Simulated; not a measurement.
# TmSb (Fm-3m): from the cell to its phonons

Task: relax TmSb (Fm-3m), then find its harmonic phonons.

Calculated with an electronic-structure code; DFT LDA, scalar-relativistic, plane waves, PAW.

The database entry behind the starting cell differs from later determinations by our own check (an axis about 0.4 % long against later determinations), so it need not match the best structure at ambient conditions.

In doubt: a part-filled 4f shell, where there is one, can sit in one of many states, so energies may not be the lowest and differences between runs may mislead; derivatives with an open 4f shell can jump between states, which bears on forces and vibrations.

### Step 1. Set-up

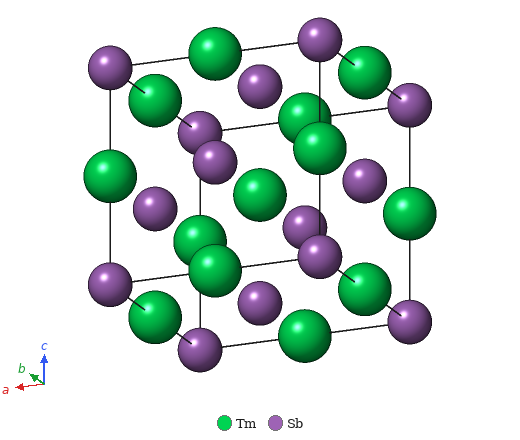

The cell as given, from a free direction (thulium green, antimony purple). This picture shows the conventional cell, with its axes. Some periodic images of atoms are drawn too.

Structure file:

```cif
data_structure
_symmetry_space_group_name_H-M 'P 1'
_symmetry_Int_Tables_number 1
_cell_length_a 4.3172
_cell_length_b 4.3172
_cell_length_c 4.3172
_cell_angle_alpha 60.000
_cell_angle_beta 60.000
_cell_angle_gamma 60.000
_cell_volume 56.90
loop_
_atom_site_label
_atom_site_type_symbol
_atom_site_fract_x
_atom_site_fract_y
_atom_site_fract_z
_atom_site_occupancy
Tm1 Tm 0.50000 0.50000 0.50000 1
Sb2 Sb 0.00000 0.00000 0.00000 1
```

### Step 2. A magnetic order at the starting cell, 2 atoms

Phonons depend on the magnetic state, so simple orders are compared first, at the starting cell. This run starts ferromagnetic.

The input, input.yaml:

```yaml
crystal:
  lattice:
    - [0.0, 3.0527, 3.0527]
    - [3.0527, 0.0, 3.0527]
    - [3.0527, 3.0527, 0.0]
  atoms:
    - { symbol: Tm, position: [0.5, 0.5, 0.5], spin: 2.0 }
    - { symbol: Sb, position: [0.0, 0.0, 0.0] }
kpoints:
  mp_grid: { grid: [8, 8, 8] }
hamiltonian:
  xc: lda
scf:
  occupations: { method: gaussian, width: 0.05 }
  max_iter: 100
output:
  forces: true
  stress: true
  eigenvalues: true
  populations: true
magnetization:
  spin_polarized: true
```

Launch:

```bash
$ dft run input.yaml --threads 4 --pin off --max-ram 14336MiB --backend cpu --events-out ev --progress --plain --runs-dir out
```

Numbers of over 12 decimals in the logs are rounded to 6 here.

The log of the run:

```text
[...]
k-point 2 ↑: bands = [... 15 lower, 9.5513, 9.7446, 9.8812, 10.6635, 10.6635, 13.6922, 14.0233, 14.0233, ... 1 higher]
  k-point 28 ↓: bands = [... 15 lower, 10.6142, 10.6414, 10.7205, 10.7205, 10.8174, 14.5564, 14.5564, 14.6009, ... 1 higher]
--- Löwdin populations: 2 sites ---
  site symbol       q [e]    m [muB]
     0     Tm     23.1627     1.3880
     1     Sb     14.7964     0.0819
  spilling = 0.001077 (of n_electrons = 38.000000)
[key lines of the parts left out:]
SCF converged after 26 iterations
Magnetization: 1.4741 μB (19.7371 up, 18.2629 down)
Free energy (F): -19019.916875 eV
Fermi energy:    10.761899 eV
P = ⅓ Tr σ = -1.7303 GPa (-17.303 kbar)
```

Run time: 6.6 s. Hardware: 4 threads of Arm Neoverse V1, shared host; peak memory 0.39 GiB; 22 s of CPU time.

Numbers from this step:

```yaml
magnetization: 1.474 μB
absolute_magnetization: 1.474 μB
site_moments: 1.399, 0.03351 μB
pressure: -1.730 GPa
volume_per_atom: 28.45 Å³
gap_on_the_k_mesh: 0 eV
```

The cell carries a net spin moment of 1.47 μB and an absolute one of 1.47 μB.

### Step 3. A magnetic order at the starting cell, 4 atoms

Phonons depend on the magnetic state, so simple orders are compared first, at the starting cell. This run starts antiferromagnetic, q = (0.5, 0.5, 0.5).

System of this step: TmSb (Fm-3m). Symmetry: Fm-3m, No. 225, cubic system. The conventional cell has a = 6.105 Å, b = 6.105 Å, c = 6.105 Å, α = 90.00°, β = 90.00°, γ = 90.00°. Nearest to Tm lie 6 Sb at 3.05 Å. Nearest to Sb lie 6 Tm at 3.05 Å. Farther neighbours are not listed.

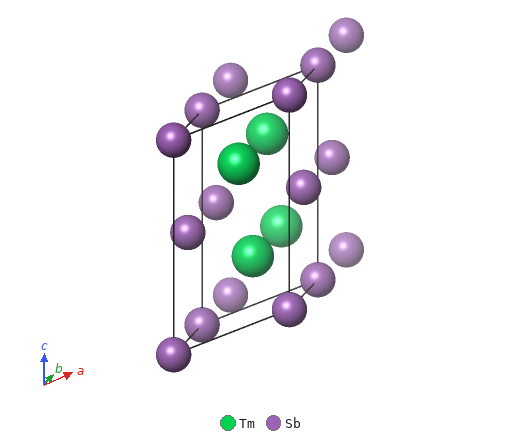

The cell of this step (thulium green, antimony purple). 1×2×1 cells are drawn. Some periodic images of atoms are drawn too.

input.yaml, the sections that differ from step 2:

```yaml
crystal:
  lattice:
    - [3.0527, 0.0, -3.0527]
    - [3.0527, -3.0527, 0.0]
    - [-3.0527, -3.0527, -6.1054]
  atoms:
    - { symbol: Tm, position: [0.5, 0.25, 0.75], spin: -2.0 }
    - { symbol: Tm, position: [0.5, 0.75, 0.25], spin: 2.0 }
    - { symbol: Sb, position: [0.0, 0.5, 0.5] }
    - { symbol: Sb, position: [0.0, 0.0, 0.0] }
kpoints:
  mp_grid: { grid: [9, 9, 9] }
# hamiltonian, scf, output, magnetization: as in step 2
```

The log of the run:

```text
Tm: projections on atomic orbitals take those of the free atom [Kr 4d10] 4f13 5s2 5p6 5d0 6s2, of charge +0.00 (hamiltonian.pseudopotentials.projection_atoms); the dataset's partial waves leave at most 2.0e-4 of an orbital's norm unspanned inside its sphere
Engine: dft, aarch64-unknown-linux-gnu
Pseudopotentials: kind: paw
Pseudopotential: Tm, paw, valence charge 23, recommended cutoff 420 eV (normal), Tm.paw
Pseudopotential: Sb, paw, valence charge 15, recommended cutoff 420 eV (normal), Sb.paw
Functional definition: SPW92
  exchange = slater_x
[...]
SCF 3 converged in 3 iterations: F = -38039.846627 eV  dr2 = 2.41e-10
Symmetry: 2 space group operations
k-points: 365 of 729
the translation (0, 0.5, 0.5) carries every atom to within crystal.symmetry.tolerance of an atom of its element with the starting moment reversed, but both spin channels are solved: the run starts from a saved state that isn't shown to keep it, or this solve from the single point that its walk made first
[...]
spin=Collinear: Kerker preconditioning applied to the charge; magnetization (m = ρ↑ − ρ↓) channel mixes plain (no charge-response kernel on spin).
[...]
```

Wall time 12 min (4 threads); peak memory 8.1 GiB.

The run was cut off at its time limit.

The program's message: “Warning: RAYON”

### Step 4. A magnetic order at the starting cell, 4 atoms (run 2)

Phonons depend on the magnetic state, so simple orders are compared first, at the starting cell. This run starts antiferromagnetic, q = (0.5, 0.5, 0).

input.yaml, the sections that differ from step 3:

```yaml
crystal:
  lattice:
    - [3.0527, -3.0527, 0.0]
    - [-3.0527, -3.0527, 0.0]
    - [0.0, 0.0, -6.1054]
  atoms:
    - { symbol: Tm, position: [0.5, 0.5, 0.0], spin: -2.0 }
    - { symbol: Tm, position: [0.0, 0.0, 0.5], spin: 2.0 }
    - { symbol: Sb, position: [0.5, 0.5, 0.5] }
    - { symbol: Sb, position: [0.0, 0.0, 0.0] }
kpoints:
  mp_grid: { grid: [8, 8, 6] }
# hamiltonian, scf, output, magnetization: as in step 3
```

The log of the run:

```text
Tm: projections on atomic orbitals take those of the free atom [Kr 4d10] 4f13 5s2 5p6 5d0 6s2, of charge +0.00 (hamiltonian.pseudopotentials.projection_atoms); the dataset's partial waves leave at most 2.0e-4 of an orbital's norm unspanned inside its sphere
Engine: dft, aarch64-unknown-linux-gnu
Pseudopotentials: kind: paw
Pseudopotential: Tm, paw, valence charge 23, recommended cutoff 420 eV (normal), Tm.paw
Pseudopotential: Sb, paw, valence charge 15, recommended cutoff 420 eV (normal), Sb.paw
Functional definition: SPW92
  exchange = slater_x
[...]
k-points: 196 of 384
[...]
Starting moments: Σ|m| = 4 μB on 2 of 4 sites; this step starts from the density that it was given
[...]
the translation (0.5, 0.5, 0.5) carries every atom to within crystal.symmetry.tolerance of an atom of its element with the starting moment reversed, but both spin channels are solved: the run starts from a saved state that isn't shown to keep it, or this solve from the single point that its walk made first
[...]
spin=Collinear: Kerker preconditioning applied to the charge; magnetization (m = ρ↑ − ρ↓) channel mixes plain (no charge-response kernel on spin).
[...]
```

It took 11 min on 4 threads; peak memory 5 GiB.

The run was cut off at its time limit.

The program's message: “Warning: RAYON”

### Step 5. Relaxation

The cell and atoms are relaxed, since residual forces and stress would shift the frequencies.

System of this step: TmSb (Fm-3m). It takes space group Fm-3m (No. 225, cubic). Conventional cell: a = 6.105 Å, b = 6.105 Å, c = 6.105 Å, α = 90.00°, β = 90.00°, γ = 90.00°. Nearest to Tm lie 6 Sb at 3.05 Å. Nearest to Sb lie 6 Tm at 3.05 Å. Farther neighbours are not listed.

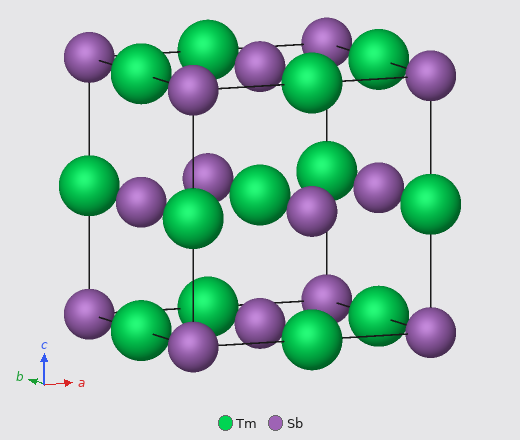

The cell of this step (thulium green, antimony purple). Some periodic images of atoms are drawn too.

input.yaml, the sections that differ from step 4:

```yaml
crystal:
  lattice:
    - [0.0, 3.0527, 3.0527]
    - [3.0527, 0.0, 3.0527]
    - [3.0527, 3.0527, 0.0]
  atoms:
    - { symbol: Tm, position: [0.5, 0.5, 0.5], spin: 1.56 }
    - { symbol: Sb, position: [0.0, 0.0, 0.0] }
kpoints:
  mp_grid: { grid: [12, 12, 12] }
scf:
  occupations: { method: gaussian, width: 0.1 }
relax:
  adjacent_minimum: "off"
  f_tol: 0.005
  max_steps: 80
  cell: { stress_tol: 0.05 }
# hamiltonian, output, magnetization: as in step 4
```

The log of the run:

```text
[...]
Crystal: 2 atoms, lattice volume = 56.896 Å³
Basis set: ecut = 420 eV, 1139 PW (Γ)
Bands: 24, of which v1, the nominal top of the filled ones, is band 19 counted from 1 (18 counted from 0)
Symmetry: 48 space group operations
[...]
k-points: 72 of 1728
[...]
Starting moments: Σ|m| = 1.56 μB on 1 of 2 sites
[...]
SCF iter   1: F=—  HF=-19020.480326 eV  |F-HF|=—  |Δ(HF+E_count)|=         —  Δρ=3.96e-2 (↑2.04e-2 ↓3.96e-2)  dr2=2.46e0  dr2_m=1.07e-1  M=1.387 μB ∫|m|=1.387 μB  β_m=0.30  ethr=3.10e-3  ⟨swp⟩=5.6  Hψ=14125  notcnv=0
[...]
SCF iter  17: F=-19019.950954 eV  HF=-19019.950954 eV  |F-HF|=9.39e-10  |Δ(HF+E_count)|=  8.84e-10  Δρ=1.45e-6 (↑4.44e-7 ↓1.45e-6)  dr2=1.48e-9  dr2_m=1.91e-10  M=1.501 μB ∫|m|=1.502 μB  ethr=6.92e-12  ⟨swp⟩=3.7  Hψ=15392  notcnv=0
SCF 1 converged in 17 iterations: F = -19019.950954 eV  dr2 = 1.48e-9
[...]
relax step   1: F+E_penalty+E_count = -19019.95095367 eV  Δ(F+E_penalty+E_count) = +0.000e0 eV  max|allowed force component| = 6.732e-29 eV/Å  Δτ_max = 0.0000 Å  P = -1.689 GPa  Ω = 56.896 Å³  (17 SCF iters, dr2 threshold 1.00e-7 eV, accepted)
Crystal: 2 atoms, lattice volume = 54.225 Å³
Basis set: ecut = 420 eV, 1067 PW (Γ)
[...]
SCF iter   9: F=-19019.959335 eV  HF=-19019.959335 eV  |F-HF|=4.96e-8  |Δ(HF+E_count)|=   1.80e-8  Δρ=1.34e-5 (↑1.11e-6 ↓1.34e-5)  dr2=7.86e-8  dr2_m=2.12e-8  M=1.494 μB ∫|m|=1.494 μB  ethr=3.79e-10  ⟨swp⟩=5.1  Hψ=19280  notcnv=0
SCF 2 converged in 9 iterations: F = -19019.959335 eV  dr2 = 7.86e-8
relax step   2: F+E_penalty+E_count = -19019.95933478 eV  Δ(F+E_penalty+E_count) = -8.381e-3 eV  max|allowed force component| = 1.946e-28 eV/Å  Δτ_max = 0.0000 Å  P = +0.872 GPa  Ω = 54.225 Å³  energy of the carried Pulay correction = +6.820e-4 eV  (9 SCF iters, dr2 threshold 2.00e-7 eV, accepted)
Crystal: 2 atoms, lattice volume = 55.106 Å³
[...]
SCF iter   9: F=-19019.961347 eV  HF=-19019.961347 eV  |F-HF|=7.48e-9  |Δ(HF+E_count)|=   1.39e-8  Δρ=3.26e-6 (↑2.44e-7 ↓3.26e-6)  dr2=4.43e-9  dr2_m=1.33e-9  M=1.497 μB ∫|m|=1.497 μB  ethr=2.12e-10  ⟨swp⟩=3.9  Hψ=13639  notcnv=0
SCF 3 converged in 9 iterations: F = -19019.961347 eV  dr2 = 4.43e-9
relax step   3: F+E_penalty+E_count = -19019.96134669 eV  Δ(F+E_penalty+E_count) = -2.012e-3 eV  max|allowed force component| = 2.866e-29 eV/Å  Δτ_max = 0.0000 Å  P = -0.044 GPa  Ω = 55.106 Å³  energy of the carried Pulay correction = +4.510e-4 eV  (9 SCF iters, dr2 threshold 2.00e-7 eV, accepted)
[...]
SCF iter  13: F=-19019.960899 eV  HF=-19019.960899 eV  |F-HF|=0.00e0  |Δ(HF+E_count)|=  7.28e-12  Δρ=2.39e-8 (↑1.81e-9 ↓2.39e-8)  dr2=2.16e-13  dr2_m=6.66e-14  M=1.497 μB ∫|m|=1.497 μB  ethr=1.00e-12  ⟨swp⟩=4.1  Hψ=14904  notcnv=0
SCF 4 converged in 13 iterations: F = -19019.960899 eV  dr2 = 2.16e-13
relax step   4: F+E_penalty+E_count = -19019.96089907 eV  Δ(F+E_penalty+E_count) = +4.476e-4 eV  max|allowed force component| = 1.959e-29 eV/Å  Δτ_max = 0.0000 Å  P = -0.047 GPa  Ω = 55.106 Å³  stress off target by 4.66e-2 GPa  SCF on the basis re-selected at this cell (its energy is not comparable with the rows above)  (13 SCF iters)
basis re-selected at this cell: Δ(F+E_penalty+E_count) = +4.476e-4 eV, ΔP = -0.002 GPa vs the last step (what re-selecting the basis moved, of the pressure what is left beyond the Pulay correction that the steps carried, after the strain that the cell walked since its last selection, with what the two solves' SCF thresholds leave and, on support functions, any second-order correction that the steps lacked; it is no m [...]
SCF converged after 13 iterations
Magnetization: 1.4968 μB (19.7484 up, 18.2516 down)
Absolute magnetization: 1.4965 μB (∫|ρ↑−ρ↓|, with the PAW one-centre terms)
[...]
Per-site moments (μB) at R_I (Å): [(1.416084, 1.245890), (0.033463, 1.245890)]
Free energy (F): -19019.960899 eV
[...]
Internal energy: -19019.881246 eV  (E = F + TS)
E sigma→0 (E₀):  -19019.921073 eV
Entropy (-TS):   -0.079653 eV (-39.826 meV/atom)
Fermi energy:    11.224788 eV
[...]
--- Stress (GPa, compression-positive) ---
       -0.046649      -0.000000      -0.000000
       -0.000000      -0.046649      -0.000000
       -0.000000      -0.000000      -0.046649
  P = ⅓ Tr σ = -0.0466 GPa (-0.466 kbar)
--- Band table (eV; the first three rows and the last of 144) ---
  k-point 0 ↑: bands = [... 15 lower, 9.9865, 10.1717, 12.9028, 12.9028, 12.9028, 13.5538, 13.5538, 13.5538, ... 1 higher]
  k-point 1 ↑: bands = [... 15 lower, 9.9866, 10.1732, 12.0604, 12.4190, 12.4190, 13.7374, 13.7374, 13.8807, ... 1 higher]
  k-point 2 ↑: bands = [... 15 lower, 9.9870, 10.1766, 10.9324, 11.7166, 11.7166, 14.0436, 14.0454, 14.0454, ... 1 higher]
  k-point 71 ↓: bands = [... 15 lower, 11.0773, 11.0949, 11.1582, 11.1582, 11.2635, 15.0609, 15.0609, 15.1720, ... 1 higher]
--- Relaxed structure (3 steps of the walk, 3 accepted, 1 SCFs on fresh bases) ---
  F+E_penalty+E_count = -19019.96089907 eV   max|allowed force component| = 1.959e-29 eV/Å   (the final SCF, on the basis selected at the relaxed cell)
  cell:  # Å, volume = 55.1058 Å³
    - [0, 3.020339, 3.020339]
    - [3.020339, 0, 3.020339]
    - [3.020339, 3.020339, 0]
  atoms:
    - { symbol: Tm, position: [0.5, 0.5, 0.5] }
    - { symbol: Sb, position: [0, 0, 0] }
--- Löwdin populations: 2 sites ---
  site symbol       q [e]    m [muB]
     0     Tm     23.2090     1.4087
     1     Sb     14.7511     0.0838
  spilling = 0.001051 (of n_electrons = 38.000000)
```

It took 20 s on 4 threads; peak memory 0.5 GiB.

Step by step:

```csv
step,energy less that of the first step (eV),largest force component (eV/Å),pressure (GPa),volume (Å³)
1,0.0000,0.0000,-1.69,56.90
2,-0.0084,0.0000,0.87,54.22
3,-0.0104,0.0000,-0.04,55.11
4*,-0.0099,0.0000,-0.05,55.11
```

Relaxation steps marked * repeat the geometry before them on a plane-wave basis chosen anew for their cell, so energy and pressure can jump there.

Forces are held to the 48 operations that the run works with; a distortion that breaks them can't arise in this run.

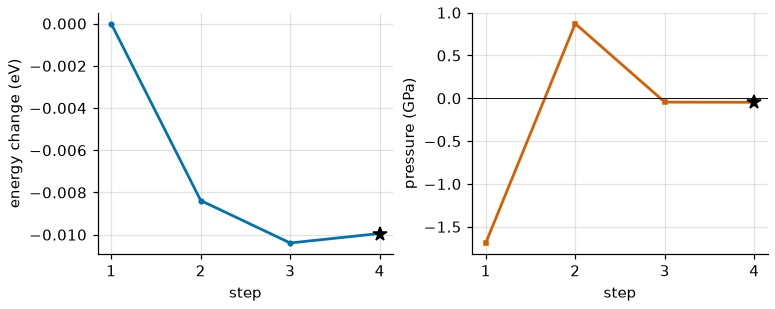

Energy and pressure along the relaxation. Stars mark steps on a basis chosen anew.

```csv
"conventional cell, symmetrised",before,after,change
a (Å),6.105,6.041,-1.1 %
b (Å),6.105,6.041,-1.1 %
c (Å),6.105,6.041,-1.1 %
volume (Å³/atom),28.45,27.55,-3.1 %
```

Final coordinates:

```xyz
2
Lattice="0.0000 3.0203 3.0203 3.0203 0.0000 3.0203 3.0203 3.0203 0.0000" Properties=species:S:1:pos:R:3 pbc="T T T"
Tm    3.0203    3.0203    3.0203
Sb    0.0000    0.0000    0.0000
```

Numbers from this step:

* magnetization: 1.497 μB
* absolute magnetization: 1.496 μB
* site moments: 1.416, 0.03346 μB
* pressure: -0.04665 GPa
* volume per atom: 27.55 Å³

In this step the volume went from 28.45 to 27.55 Å³/atom.

### Step 6. Relaxing to small forces for the phonons

Phonons need a cell at rest on their own settings, so the relaxation is repeated with tight tolerances on forces and stress, using the mesh and the filling of the phonon run that follows.

input.yaml, the sections that differ from step 5:

```yaml
crystal:
  lattice:
    - [0.0, 3.0203390742, 3.0203390742]
    - [3.0203390742, 0.0, 3.0203390742]
    - [3.0203390742, 3.0203390742, 0.0]
  atoms:
    - { symbol: Tm, position: [0.5, 0.5, 0.5], spin: 1.56 }
    - { symbol: Sb, position: [0.0, 0.0, 0.0] }
scf:
  occupations: { method: gaussian, width: 0.15 }
relax:
  adjacent_minimum: "off"
  f_tol: 0.001
  max_steps: 60
  cell: { stress_tol: 0.01 }
# kpoints, hamiltonian, output, magnetization: as in step 5
```

The log of the run:

```text
[...]
Crystal: 2 atoms, lattice volume = 55.106 Å³
Basis set: ecut = 420 eV, 1067 PW (Γ)
Bands: 24, of which v1, the nominal top of the filled ones, is band 19 counted from 1 (18 counted from 0)
Symmetry: 48 space group operations
[...]
k-points: 72 of 1728
[...]
Starting moments: Σ|m| = 1.56 μB on 1 of 2 sites
[...]
cell:  # Å, volume = 55.1282 Å³
    - [0, 3.020749, 3.020749]
    - [3.020749, 0, 3.020749]
    - [3.020749, 3.020749, 0]
  atoms:
    - { symbol: Tm, position: [0.500000, 0.500000, 0.500000] }
    - { symbol: Sb, position: [0, 0, 0] }
--- Löwdin populations: 2 sites ---
  site symbol       q [e]    m [muB]
     0     Tm     23.2067     1.4134
     1     Sb     14.7533     0.0792
  spilling = 0.001053 (of n_electrons = 38.000000)
[key lines of the parts left out:]
SCF converged after 15 iterations
Magnetization: 1.4970 μB (19.7485 up, 18.2515 down)
Free energy (F): -19020.008924 eV
Fermi energy:    11.215877 eV
P = ⅓ Tr σ = -0.0077 GPa (-0.077 kbar)
```

It took 16 s on 4 threads; peak memory 0.49 GiB; 57 s of CPU time.

Little changed from the start: no atom moved by 0.005 Å and no cell edge by 0.1 %.

Numbers from this step:

| Quantity | Value |
| --- | --- |
| absolute magnetization | 1.497 μB |
| site moments | 1.422, 0.03013 μB |
| pressure | -0.007741 GPa |
| volume per atom | 27.56 Å³ |

The forces vanish by symmetry and the pressure is -0.008 GPa, within the tolerances set. The cell now holds 27.56 Å³/atom.

(Continued in part 2 of 2.)

[Logs are printed without paths, hosts, clocks, repeated set-up lines and the standing remarks that a program may print on its own settings, such as how far it seeks lower states.]

[Hosts, paths, dates, database ids (printed as entryN), source tags and the programs' standing remarks are cut or masked in the printed files.]
